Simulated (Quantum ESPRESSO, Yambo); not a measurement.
## What self-consistency adds to GW gaps

How far do iterated schemes move the gap beyond G0W0, and is the step the same for all crystals?

Gaps and energies not marked as measured are computed: Yambo 5.3.0, plane waves, norm-conserving files.

In doubt: a PseudoDojo file used here is known to give poor structures and forces (Quantum ESPRESSO, Yambo), which bears on pressures, cells, forces and phonons.

### 1. Method

Loops that did not settle are left out of this table. Each loop was run until the gap settled to 0.01 to 0.02 eV. evGW0 updates the levels in G alone, evGW those in G and W, QSGW levels and orbitals. Where a scheme ran at other bands or cutoff, its change from its own G0W0 step is added to the G0W0 column.

One of the inputs, for TiO2 (1T monolayer):

```
HF_and_locXC
gw0
dyson
ppa
em1d
rim_cut
rim_w
RandQpts= 3000000
RandGvec= 100 RL
CUTGeo= "slab z"
RandGvecW= 9 RL
EXXRLvcs= 76 Ry
VXCRLvcs= 304 Ry
Chimod= "HARTREE"
% BndsRnXp
 1 | 42 |
%
NGsBlkXp= 5.5 Ry
% LongDrXp
 1 | 1 | 0 |
%
% GbndRnge
 1 | 42 |
%
DysSolver= "n"
ExtendOut
PPAPntXp= 27.21138 eV
% QPkrange
 1 | 12 | 7 | 17 |
%
```

### 2. The crystals

| crystal | space group | atoms | Å³/atom | start | mesh | bands | screening cutoff (eV) |
| --- | --- | --- | --- | --- | --- | --- | --- |
| TiO2 (1T monolayer) | P-3m1 | 3 | a = 2.99 Å | PBE | 9×9×1 | 42 | 74.8 |
| ZrS2 (1T monolayer) | P-3m1 | 3 | a = 3.69 Å | PBE | 6×6×1 | 100 | 108.8 |
| MgF2 (1T monolayer) | P-3m1 | 3 | a = 3.07 Å | PBE | 9×9×1 | 65 | 108.8 |
| SrHfN2 (R-3m) | R-3m | 4 | 14.4 | LDA | 4×4×4 | 76 | 95.2 |
| CdCl2 (1T monolayer) | P-3m1 | 3 | a = 3.90 Å | PBE | 6×6×1 | 110 | 108.8 |
| CdF2 (Fm-3m) | Fm-3m | 3 | 13.0 | PBE | 4×4×4 | 141 | 204.1 |
| CaO (Lime) | Fm-3m | 2 | 13.9 | PBE | 4×4×4 | 124 | 210.9 |
| PdS2 (1T monolayer) | P-3m1 | 3 | a = 3.55 Å | PBE | 6×6×1 | 91 | 108.8 |

### 3. Gaps on the mesh

In eV.

| crystal | start | G0W0 | evGW0 |
| --- | --- | --- | --- |
| TiO2 (1T monolayer) | 2.78 | 5.36 | 6.13 |
| ZrS2 (1T monolayer) | 1.20 | 2.69 | 3.00 |
| MgF2 (1T monolayer) | 7.62 | 12.81 | 13.11 |
| SrHfN2 (R-3m) | 0.24 | 0.80 | 0.89 |
| CdCl2 (1T monolayer) | 3.90 | 6.79 | 7.12 |
| CdF2 (Fm-3m) | 3.12 | 5.34 | 5.63 |
| CaO (Lime) | 3.66 | 5.79 | 6.07 |
| PdS2 (1T monolayer) | 1.50 | 2.60 | 2.82 |

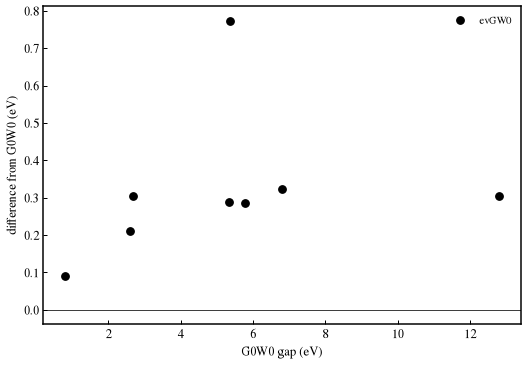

Each treatment against G0W0.

### 4. Differences

| treatment | crystals | mean change from G0W0 (eV) | least | most | mean change (% of the gap) |
| --- | --- | --- | --- | --- | --- |
| evGW0 | 8 | +0.32 | +0.09 | +0.77 | +8 |

### 5. Results

```
crystals     : 8
against G0W0 : evGW0, +0.32 eV on average
```

Against G0W0 the mean changes are +0.32 eV (evGW0). With W fixed, the step comes from the poles of G moving away from the gap. Relative to its gap, TiO2 (1T monolayer) responds most to evGW0: +0.77 eV on 5.36 eV. Vertex terms are left out. For CdCl2, CdF2, PdS2, SrHfN2 and ZrS2: the many-body steps are scalar-relativistic: spin-orbit coupling is not in them. For CdCl2 and CdF2: a d shell, filled or nearly so, lies near the gap. One-shot GW converges very slowly in bands there, not always from below, and on a semilocal start the gap tends to come out low; starts rich in exact exchange can overshoot instead. For PdS2: with d states at the gap, one-shot GW leans hard on its start. For PdS2: the runs have no spin polarisation. For a closed low-spin shell that is the natural state; where a d or f shell is open it is a constraint, and the gap is then not the crystal's own.

Measured cost of this study's runs, whether or not they are used above, on shared hosts:

| program | run | level | formula | atoms | k-mesh | cutoff | bands | hardware | runs | wall time |
| --- | --- | --- | --- | --- | --- | --- | --- | --- | --- | --- |
| Quantum ESPRESSO's pw.x | SCF | PBE | PdS2; MgF2 | 3 | 12×12×1 | 74 Ry to 76 Ry | – | 4 MPI ranks of Arm Neoverse V2 | 2 | 10 to 20 s each |
| Quantum ESPRESSO's pw.x | bands at fixed density | PBE | PdS2; MgF2 | 3 | – | 74 Ry to 76 Ry | – | 4 MPI ranks of Arm Neoverse V2 | 2 | 5.1 to 9.9 s each |
| Quantum ESPRESSO's pw.x | states at fixed density | PBE | PdS2; MgF2 | 3 | 6×6×1 to 9×9×1 | 74 Ry to 76 Ry | 65 to 91 | 4 MPI ranks of Arm Neoverse V2 | 2 | 9.9 to 19 s each |
| Quantum ESPRESSO's pw.x | cell relaxation | PBE | PdS2; MgF2 | 3 | 9×9×1 to 12×12×1 | 76 Ry to 82 Ry | – | 4 MPI ranks of Arm Neoverse V2 | 2 | 87 s to 3.2 min each |
| Quantum ESPRESSO's pw.x | SCF | PBE | various | 2 to 3 | 9×9×1 to 8×8×8 | 58 Ry to 94 Ry | – | 4 MPI ranks of Arm Neoverse V1 | 4 | 4.6 to 36 s each |
| Quantum ESPRESSO's pw.x | bands at fixed density | PBE | various | 2 to 3 | – | 58 Ry to 94 Ry | – | 4 MPI ranks of Arm Neoverse V1 | 4 | 3.2 to 24 s each |
| Quantum ESPRESSO's pw.x | states at fixed density | PBE | various | 2 to 3 | 6×6×1 to 9×9×1 | 58 Ry to 94 Ry | 42 to 124 | 4 MPI ranks of Arm Neoverse V1 | 4 | 4.8 to 60 s each |
| Quantum ESPRESSO's pw.x | SCF | PBE | CdF2 | 3 | 6×6×6 | 94 Ry | – | 4 MPI ranks of Intel Xeon Platinum 8259CL at 2.50GHz (Skylake/Cascade Lake) | 1 | 14 s |
| Quantum ESPRESSO's pw.x | bands at fixed density | PBE | CdF2 | 3 | – | 94 Ry | – | 4 MPI ranks of Intel Xeon Platinum 8259CL at 2.50GHz (Skylake/Cascade Lake) | 1 | 10 s |
| Quantum ESPRESSO's pw.x | states at fixed density | PBE | CdF2 | 3 | 4×4×4 | 94 Ry | 141 | 4 MPI ranks of Intel Xeon Platinum 8259CL at 2.50GHz (Skylake/Cascade Lake) | 1 | 16 s |
| Quantum ESPRESSO's pw.x | SCF | LDA | SrHfN2 | 4 | 8×8×8 | 72 Ry | – | 4 MPI ranks of Arm Neoverse V2 | 1 | 52 s |
| Quantum ESPRESSO's pw.x | bands at fixed density | LDA | SrHfN2 | 4 | – | 72 Ry | – | 4 MPI ranks of Arm Neoverse V2 | 1 | 14 s |
| Quantum ESPRESSO's pw.x | states at fixed density | LDA | SrHfN2 | 4 | 4×4×4 | 72 Ry | 76 | 4 MPI ranks of Arm Neoverse V2 | 1 | 13 s |
| Quantum ESPRESSO's pw.x | cell relaxation | PBE | ZrS2; TiO2 | 3 | 9×9×1 | 66 Ry to 84 Ry | – | 4 MPI ranks of Arm Neoverse V1 | 2 | 2.1 to 4.3 min each |

Each time is that of one step. Some steps read the files of earlier runs, which need not all be listed here.

[Logs are printed without paths, hosts, clocks, repeated set-up lines and the standing remarks that a program may print on its own settings, such as how far it seeks lower states.]

[Left out beforehand: crystals with runaway screening, known faults of the files or negative or very small gaps, and measured values struck by readers.]

[Hosts, paths, dates, database ids (printed as entryN), source tags and the programs' standing remarks are cut or masked in the printed files.]

[This study's Quantum ESPRESSO runs used version 7.5.]
